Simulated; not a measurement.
# Relaxation around Pb on the B site in AlBO₃

Pb on the B site in AlBO₃, a crystal with space group R3̄c: neutral, in a supercell of 80 atoms whose total spin moment was set to 1 μB. The atoms were relaxed with PBEsol.

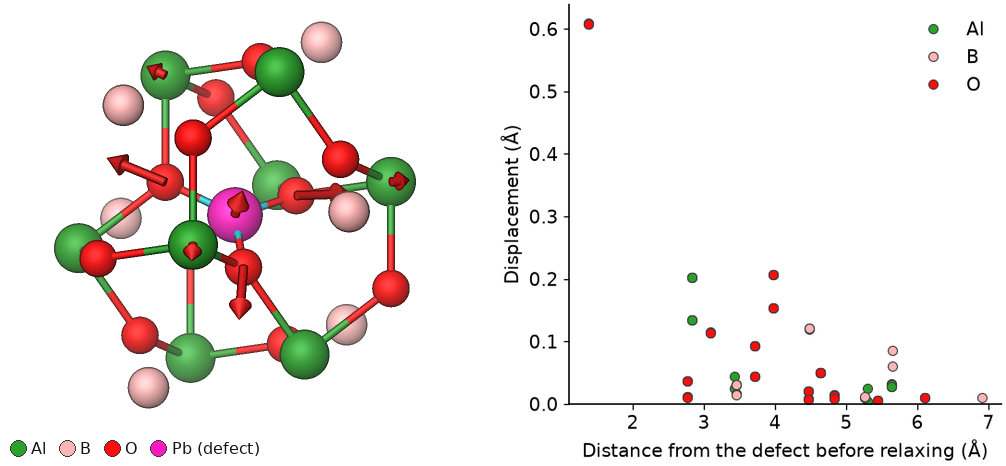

Left: the surroundings of the defect before relaxing, with arrows 2 times as long as the displacements. Right: how far each other atom moves.

The nearest neighbours of the Pb atom are three O. Their distance from it grows from 1.38 to 2.02 Å on average. Pb itself leaves the site's centre by 0.30 Å. The largest displacement of another atom is 0.61 Å; beyond 4.5 Å, half the shortest distance between a defect and its periodic image, no atom moves by more than 0.09 Å.

Measured cost: 3 min on 4 threads of Arm Neoverse V1, shared host (relaxation of atoms, PBEsol, spin-polarised, Al16B15PbO48, 80 atoms, k-mesh 1×1×1, cutoff 420 eV).
